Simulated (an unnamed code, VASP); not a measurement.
## Li2O in two plane-wave programs

One calculation is typed for both programs; each brings its own data sets and cutoff. How far apart do they land? The cell comes out of the VASP series on this material, whose earlier steps may have relaxed, scaled or displaced it; both programs get it as it stands.

Method: plane waves, with VASP 6.6.1 beside it; relaxation of cell and atoms at PBE and relaxation of cell and atoms at r2SCAN with rVV10, in the unnamed code.

**1. The structure**

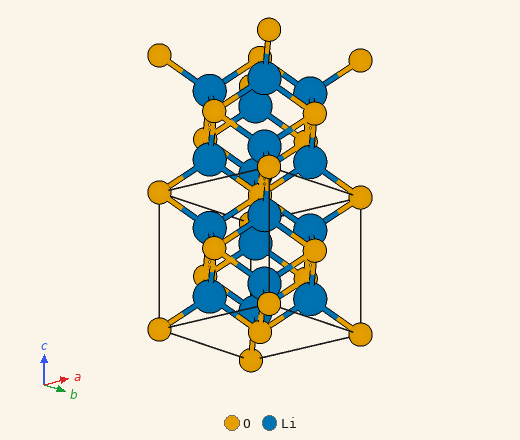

The starting structure, seen from a free direction (oxygen orange, lithium blue). 1×1×2 cells are drawn. This picture shows the conventional cell, with its axes. Some periodic images of atoms are drawn too.

Coordinates:

```
O Li
1.0
     0.00000    2.30794    2.30794
     2.30794    0.00000    2.30794
     2.30794    2.30794    0.00000
O Li
1 2
Direct
  0.00000 0.00000 0.00000
  0.75000 0.75000 0.75000
  0.25000 0.25000 0.25000
```

**2. VASP: relaxation of cell and atoms, PBE**

The relaxed volume is the usual yardstick between codes: its relative difference is about their pressure difference at one cell divided by the bulk modulus.

Lines of VASP's logs that name or quote its potential files are left out.

Contents of INCAR:

```
SYSTEM = Li2O
PREC = Accurate
ENCUT = 650
EDIFF = 1E-06
NELM = 100
ISMEAR = 0
SIGMA = 0.03
LREAL = .FALSE.
ALGO = Normal
GGA = PE
NBANDS = 12
LORBIT = 11
LWAVE = .FALSE.
LCHARG = .FALSE.
KPAR = 4
IBRION = 2
NSW = 50
ISIF = 3
EDIFFG = -0.006
```

Contents of POSCAR:

```
Li2O
1.0
    0.0000000000      2.3079380774      2.3079380774
    2.3079380774      0.0000000000      2.3079380774
    2.3079380774      2.3079380774      0.0000000000
O Li
1 2
Direct
    0.0000000000      0.0000000000      0.0000000000
    0.7500000000      0.7500000000      0.7500000000
    0.2500000000      0.2500000000      0.2500000000
```

Contents of KPOINTS:

```
Automatic mesh
0
Gamma
8 8 8
0 0 0
```

Potentials, in the order of the species: O and Li_sv (PBE family, release 64).

Started as:

```bash
> mpirun -np 4 vasp_std
```

Numbers of over 12 decimals in the logs are rounded to 6 here.

Log:

```text
[banner, memory and clock lines left out]
running    4 mpi-ranks, on    1 nodes
 distrk:  each k-point on    1 cores,    4 groups
 distr:  one band on    1 cores,    1 groups

 POSCAR found type information on POSCAR O Li
 POSCAR found :  2 types and       3 ions
 LDA part: xc-table for (Slater+PW92), standard interpolation
 POSCAR, INCAR and KPOINTS ok, starting setup
 FFT: planning ... GRIDC
 FFT: planning ... GRID_SOFT
 FFT: planning ... GRID
 WAVECAR not read
 entering main loop
       N       E                     dE             d eps       ncg     rms          rms(c)
DAV:   1     0.475957224955E+02    0.47596E+02   -0.67493E+03   696   0.125E+03
DAV:   2    -0.105638212391E+02   -0.58160E+02   -0.55665E+02   820   0.252E+02
DAV:   3    -0.160945221228E+02   -0.55307E+01   -0.54874E+01  1316   0.554E+01
DAV:   4    -0.161286156425E+02   -0.34094E-01   -0.34090E-01   824   0.620E+00
DAV:   5    -0.161288585433E+02   -0.24290E-03   -0.24290E-03   944   0.428E-01    0.748E+00
DAV:   6    -0.143883971974E+02    0.17405E+01   -0.87992E+00   724   0.166E+01    0.286E+00
DAV:   7    -0.143545319805E+02    0.33865E-01   -0.20029E-01   804   0.330E+00    0.149E+00
DAV:   8    -0.143538298987E+02    0.70208E-03   -0.65186E-02   840   0.271E+00    0.410E-01
DAV:   9    -0.143521154390E+02    0.17145E-02   -0.60806E-03   820   0.685E-01    0.119E-01
DAV:  10    -0.143525734228E+02   -0.45798E-03   -0.93092E-04   760   0.225E-01    0.462E-02
DAV:  11    -0.143525593081E+02    0.14115E-04   -0.35739E-05   936   0.671E-02    0.119E-02
DAV:  12    -0.143525620381E+02   -0.27300E-05   -0.64057E-06   820   0.240E-02    0.556E-03
DAV:  13    -0.143525617152E+02    0.32290E-06   -0.18272E-06   768   0.124E-02
   1 F= -.14352562E+02 E0= -.14352562E+02  d E =-.143526E+02
 curvature:   0.00 expect dE= 0.000E+00 dE for cont linesearch  0.000E+00
 trial: gam= 0.00000 g(F)=  0.153E-47 g(S)=  0.613E-06 ort = 0.000E+00 (trialstep = 0.100E+01)
 search vector abs. value=  0.613E-06
 reached required accuracy - stopping structural energy minimisation
```

From OUTCAR (step 2):

```text
ion  position               nearest neighbor table
   1  0.000  0.000  0.000-   2 2.00   3 2.00   2 2.00   2 2.00   2 2.00   3 2.00   3 2.00   3 2.00

  LATTYP: Found a face centered cubic cell.
 ALAT       =     4.6158761548

 Subroutine GETGRP returns: Found 48 space group operations
 (whereof 48 operations were pure point group operations)

The static configuration has the point symmetry O_h .

 Found     29 irreducible k-points:

   k-points           NKPTS =     29   k-points in BZ     NKDIM =     29   number of bands    NBANDS=     12

   dimension x,y,z NGX =    28 NGY =   28 NGZ =   28
   dimension x,y,z NGXF=    56 NGYF=   56 NGZF=   56

   ENCUT  =  650.0 eV  47.77 Ry    6.91 a.u.   6.79  6.79  6.79*2*pi/ulx,y,z

   NELECT =      12.0000    total number of electrons

 k-points in reciprocal lattice and weights: Automatic mesh
   0.00000000  0.00000000  0.00000000       0.002
   0.12500000  0.00000000  0.00000000       0.016
   0.25000000  0.00000000  0.00000000       0.016
   0.37500000  0.00000000  0.00000000       0.016
   0.50000000  0.00000000  0.00000000       0.008
   0.12500000  0.12500000  0.00000000       0.012
   0.25000000  0.12500000  0.00000000       0.047
   0.37500000  0.12500000  0.00000000       0.047
   0.50000000  0.12500000  0.00000000       0.047
[...]
-0.37500000  0.50000000  0.12500000       0.023
  -0.25000000  0.50000000  0.25000000       0.012

 average (electrostatic) potential at core
       1 -71.0086       2 -60.5420       3 -60.5420

 E-fermi :   1.5809

 k-point     1 :       0.0000    0.0000    0.0000
  band No.  band energies     occupation
    ...
      2     -41.3021      2.00000
      3     -14.1031      2.00000
      4       1.3492      2.00000
      5       1.3492      2.00000
      6       1.3492      2.00000
      7       6.6413      0.00000
      8      13.2980      0.00000
      9      13.2980      0.00000
     10      13.2980      0.00000
     11      20.3722      0.00000
    ...

 k-point     2 :       0.1250    0.0000    0.0000
  band No.  band energies     occupation
    ...
      2     -41.3127      2.00000
      3     -14.0730      2.00000
      4       0.8379      2.00000
      5       1.2773      2.00000
      6       1.2773      2.00000
      7       7.0579      0.00000
      8      13.3176      0.00000
      9      13.5137      0.00000
     10      13.5137      0.00000
     11      19.0199      0.00000
    ...

 k-point     3 :       0.2500    0.0000    0.0000
  band No.  band energies     occupation
    ...
      2     -41.3443      2.00000
      3     -13.9961      2.00000
      4      -0.2049      2.00000
      5       1.1135      2.00000
      6       1.1135      2.00000
      7       8.0559      0.00000
      8      13.0945      0.00000
      9      13.7723      0.00000
     10      13.7723      0.00000
     11      18.1653      0.00000
    ...

  Total        0.0035643      0.0035643      0.0035643      0.0000000      0.0000000     -0.0000000
  in kB        0.2322661      0.2322661      0.2322661      0.0000000      0.0000000     -0.0000000
  external PRESSURE =       0.2322661 kB  Pullay stress =       0.0000000 kB

  energy-cutoff  :      650.00
  volume of cell :       24.59
      direct lattice vectors                 reciprocal lattice vectors
     0.000000000  2.307938077  2.307938077    -0.216643594  0.216643594  0.216643594
     2.307938077  0.000000000  2.307938077     0.216643594 -0.216643594  0.216643594
     2.307938077  2.307938077  0.000000000     0.216643594  0.216643594 -0.216643594

 POSITION                                       TOTAL-FORCE (eV/Angst)
 -----------------------------------------------------------------------------------
      0.00000      0.00000      0.00000         0.000000     -0.000000     -0.000000
      3.46191      3.46191      3.46191         0.000000      0.000000      0.000000
      1.15397      1.15397      1.15397        -0.000000     -0.000000     -0.000000
 -----------------------------------------------------------------------------------
    total drift:                                0.000000      0.000000      0.000000

  FREE ENERGIE OF THE ION-ELECTRON SYSTEM (eV)
  ---------------------------------------------------
  free  energy   TOTEN  =       -14.3525617152 eV

  energy  without entropy=      -14.3525617152  energy(sigma->0) =      -14.35256172

 reached required accuracy - stopping structural energy minimisation

 total charge
# of ion       s       p       d       tot
------------------------------------------
    1        1.530   3.503   0.000   5.033
    2        2.036   0.083   0.000   2.119
    3        2.036   0.083   0.000   2.119
--------------------------------------------------
tot          5.602   3.668   0.000   9.271

[... 3 further parts left out ...]
```

CONTCAR:

```
Li2O
   1.00000000000000
     0.0000000000000000    2.3079380773999998    2.3079380773999998
     2.3079380773999998    0.0000000000000000    2.3079380773999998
     2.3079380773999998    2.3079380773999998    0.0000000000000000
  O               Li
     1     2
Direct
     0.0000000000000000    0.0000000000000000    0.0000000000000000
     0.7500000000000000    0.7500000000000000    0.7500000000000000
     0.2500000000000000    0.2500000000000000    0.2500000000000000
```

**3. The unnamed code: relaxation of cell and atoms, PBE**

The unnamed code runs on its default PAW (the set named soft_2) files.

The same cell, functional, mesh and smearing now go to the unnamed code, which takes its cutoff from its data sets.

Contents of input.yaml:

```yaml
crystal:
  lattice:
    - [0.0, 2.3079380774, 2.3079380774]
    - [2.3079380774, 0.0, 2.3079380774]
    - [2.3079380774, 2.3079380774, 0.0]
  atoms:
    - { symbol: O, position: [0.0, 0.0, 0.0] }
    - { symbol: Li, position: [0.75, 0.75, 0.75] }
    - { symbol: Li, position: [0.25, 0.25, 0.25] }
hamiltonian:
  xc: pbe
  pseudopotentials: { kind: paw }
kpoints:
  mp_grid: { grid: [8, 8, 8] }
scf:
  occupations: { method: gaussian, width: 0.03 }
relax:
  f_tol: 0.01
  max_steps: 60
  cell: { stress_tol: 0.05 }
output:
  forces: true
  stress: true
```

Started as:

```bash
> dft run input.yaml --threads 4 --pin off --max-ram 9216MiB --backend cpu --events-out ev --progress --plain --runs-dir out
```

Log:

```text
Engine: dft, aarch64-unknown-linux-gnu
Pseudopotentials: kind: paw
Pseudopotential: O, paw, valence charge 6, recommended cutoff 420 eV (normal), O.paw
Pseudopotential: Li, paw, valence charge 3, recommended cutoff 420 eV (normal), Li.paw
Functional definition: PBE
  parameter kappa = 0.804
  parameter beta = 0.066725
  exchange = pbe_x(kappa = kappa, mu = beta*pi^2/3)
  correlation = pbe_c(beta = beta)
Crystal: 3 atoms, lattice volume = 24.587 Å³
Basis set: ecut = 420 eV, 531 PW (Γ), exchange–correlation on 48×48×48 points (8 copies of the dense FFT grid, shifted against one another)
Bands: 10, of which v1, the nominal top of the filled ones, is band 6 counted from 1 (5 counted from 0)
Symmetry: 48 space group operations
Space group: Fm-3m (ITA 225), of the structure as read, at distance tolerance 2.9e-5 Å
k-points: 29 of 512
Non-local potential: O, projectors of the file, l = 0: 2, l = 1: 2, l = 2: 1
Non-local potential: Li, projectors of the file, l = 0: 3, l = 1: 2, l = 2: 1
PAW form: soft (Blöchl's): semilocal exchange-correlation on the pseudo side does not see the compensation charge
PAW one-centre angular grid: O, 110 points (default); XC on 64 Gauss nodes
PAW one-centre angular grid: Li, 110 points (default); XC on 64 Gauss nodes
Initial density: superposition of atomic densities (neutral atoms: chi_scale 0, normalization atom), corrected by the library's trained network
Initial wavefunctions: pseudopotential atomic-orbital guess
Functional: x = pbe(κ = 0.804, μ = 0.219515), c = pbe(β = 0.066725)
SCF iter   1: F=—  HF=-979.862507 eV  |F-HF|=—  |Δ(HF+E_count)|=         —  Δρ=5.00e-4  dr2=1.05e-5  ethr=1.77e-3  ⟨swp⟩=5.6  Hψ=1647  notcnv=0
preconditioner: auto → none  [insulator: Δε(μ)=4.993 eV  Ē_g=15.939 eV  σ=0.030 eV  W_gap=1.00  n_scr=8 (ndim 8)  ℏωp=21.2 eV  f_vac=0.000  D(μ)=0.00/eV (n_scr^D=0)  ε∞_Penn≈2.8]
SCF iter   2: F=—  HF=-979.862483 eV  |F-HF|=—  |Δ(HF+E_count)|=   2.40e-5  Δρ=5.86e-4  dr2=6.57e-5  ethr=8.76e-8  ⟨swp⟩=2.3  Hψ=687  notcnv=0
SCF iter   3: F=—  HF=-979.862488 eV  |F-HF|=—  |Δ(HF+E_count)|=   5.35e-6  Δρ=2.64e-4  dr2=1.32e-5  ethr=8.76e-8  ⟨swp⟩=2.0  Hψ=406  notcnv=0
SCF iter   4: F=—  HF=-979.862495 eV  |F-HF|=—  |Δ(HF+E_count)|=   7.09e-6  Δρ=4.07e-5  dr2=1.89e-7  ethr=8.76e-8  ⟨swp⟩=2.0  Hψ=406  notcnv=0
iter 5 did not close the SCF: its close was put off for the readings that it lacked (scf_convergence_deferred on its scf_iter line)
SCF iter   5: F=-979.862495 eV  HF=-979.862495 eV  |F-HF|=1.57e-8  |Δ(HF+E_count)|=   2.28e-8  Δρ=1.07e-5  dr2=2.08e-8  ethr=1.57e-9  ⟨swp⟩=1.9  Hψ=343  notcnv=0
SCF iter   6: F=-979.862495 eV  HF=-979.862495 eV  |F-HF|=1.62e-9  |Δ(HF+E_count)|=   3.73e-9  Δρ=3.23e-6  dr2=2.07e-9  ethr=1.74e-10  ⟨swp⟩=2.0  Hψ=819  notcnv=0
SCF 1 converged in 6 iterations: F = -979.862495 eV  dr2 = 2.07e-9
  greatest PAW one-centre occupation: 1.000 electrons in one spin orbital (limit 2), on the Li atom at site 2 (counted from 0), in its partial waves of l = 0
relax step   1: F+E_penalty+E_count = -979.86249543 eV  Δ(F+E_penalty+E_count) = +0.000e0 eV  max|allowed force component| = 2.159e-17 eV/Å  Δτ_max = 0.0000 Å  P = +0.535 GPa  Ω = 24.587 Å³  (6 SCF iters, dr2 threshold 1.00e-7 eV, accepted)
[...]
relax step   2: F+E_penalty+E_count = -979.86248276 eV  Δ(F+E_penalty+E_count) = +1.267e-5 eV  max|allowed force component| = 9.560e-17 eV/Å  Δτ_max = 0.0000 Å  P = +0.354 GPa  Ω = 24.639 Å³  energy of the carried Pulay correction = -1.563e-4 eV  (6 SCF iters, dr2 threshold 3.00e-7 eV, accepted)
[...]
relax step   3: F+E_penalty+E_count = -979.86228883 eV  Δ(F+E_penalty+E_count) = +1.939e-4 eV  max|allowed force component| = 1.357e-16 eV/Å  Δτ_max = 0.0000 Å  P = +0.002 GPa  Ω = 24.740 Å³  energy of the carried Pulay correction = -4.632e-4 eV  (6 SCF iters, dr2 threshold 3.00e-7 eV, accepted)
[...]
relax step   4: F+E_penalty+E_count = -979.86277457 eV  Δ(F+E_penalty+E_count) = -4.857e-4 eV  max|allowed force component| = 1.419e-16 eV/Å  Δτ_max = 0.0000 Å  P = +0.034 GPa  Ω = 24.740 Å³  stress off target by 3.39e-2 GPa  SCF on the basis re-selected at this cell (its energy is not comparable with the rows above)  (6 SCF iters)
basis re-selected at this cell: Δ(F+E_penalty+E_count) = -4.857e-4 eV, ΔP = +0.032 GPa vs the last step (what re-selecting the basis moved, of the pressure what is left beyond the Pulay correction that the steps carried, after the strain that the cell walked since its last selection, with what the two solves' SCF thresholds leave and, on support functions, any second-order correction that the steps lacked; it is no m [...]
SCF converged after 6 iterations
Free energy (F): -979.862775 eV
Harris-Foulkes:  -979.862775 eV  (|F-HF|=2.27e-13)
Internal energy: -979.862775 eV  (E = F + TS)
E sigma→0 (E₀):  -979.862775 eV
Fermi energy:    5.396186 eV
--- Per-component energies (eV) ---
  E_band       = -174.033451
  E_kinetic    = 222.568499
  E_local      = -568.996715  (includes V_loc(G=0)·N_el)
  E_nonlocal   = -18.098398
  E_hartree    = 188.193984
  E_xc         = -97.537858
  E_vxc        = -124.823220  (∫ρ·V_xc dr)
  E_paw        = -200.210598  (= ΣΔE_a)
  E_vpaw       = -61.074202  (= ΣTr[D̂ρ^β])
  E_aug_tail   = 0.002614  (compensation charges beyond the density's cutoff)
  E_ewald      = -505.784302
  E_smearing   = -0.000000  (= −TS)
  E_closure    = -0.000000  (closes the sum)
  Σ components = -979.862775   (vs F -979.862775, Δ=0.00e0)
--- Forces (eV/Å), atoms counted from 1 ---
  atom   1  O     -0.00000000    -0.00000000     0.00000000
  atom   2  Li    -0.00000000    -0.00000000    -0.00000000
  atom   3  Li     0.00000000     0.00000000     0.00000000
  max |Σ_I F_I| component: 5.55e-17 eV/Å
--- Stress (GPa, compression-positive) ---
        0.033930      -0.000000      -0.000000
       -0.000000       0.033930      -0.000000
       -0.000000      -0.000000       0.033930
  P = ⅓ Tr σ = 0.0339 GPa (0.339 kbar)
--- Relaxed structure (3 steps of the walk, 3 accepted, 1 SCFs on fresh bases) ---
  F+E_penalty+E_count = -979.86277457 eV   max|allowed force component| = 1.419e-16 eV/Å   (the final SCF, on the basis selected at the relaxed cell)
  cell:  # Å, volume = 24.7404 Å³
    - [0, 2.312735, 2.312735]
    - [2.312735, 0, 2.312735]
    - [2.312735, 2.312735, 0]
  atoms:
    - { symbol: O, position: [0, 0, 0] }
    - { symbol: Li, position: [0.75, 0.75, 0.75] }
    - { symbol: Li, position: [0.250000, 0.250000, 0.250000] }
```

Run time: 1 s. Hardware: 4 threads of Arm Neoverse V1, shared host; peak memory 0.28 GiB.

**4. Differences**

Known differences besides the PAW data sets themselves: both relaxations stop at a tolerance, which leaves soft axes loose, and VASP keeps its plane-wave basis; the cutoff is 420 eV in the unnamed code and 650 eV in VASP; VASP leaves aspherical gradient terms in its spheres out (LASPH is not set), the unnamed code keeps them; the unnamed code adds a Pulay correction to the stress that steers its cell, VASP none. Total energies have different zeros and are not compared.

Compared:

| quantity | unnamed code | VASP | difference |
| --- | --- | --- | --- |
| volume (Å³) | 24.74 | 24.59 | +0.62 % |
| edge a after relaxation, in the typed setting (Å) | 3.271 | 3.264 | +0.21 % |

The walks stopped with 0.03 GPa left in the unnamed code and 0.02 GPa in VASP; each walk ends within a tolerance, so the volume difference is uncertain by about these residues over the bulk modulus, most in soft cells.

(Continued in part 2 of 2.)

[Lines on the potential files, build, host, timing and source positions are cut from VASP's logs without a mark.]

[Logs are printed without paths, hosts, clocks, repeated set-up lines and the standing remarks that a program may print on its own settings, such as how far it seeks lower states.]

[Hosts, paths, dates, database ids (printed as entryN), source tags and the programs' standing remarks are cut or masked in the printed files.]
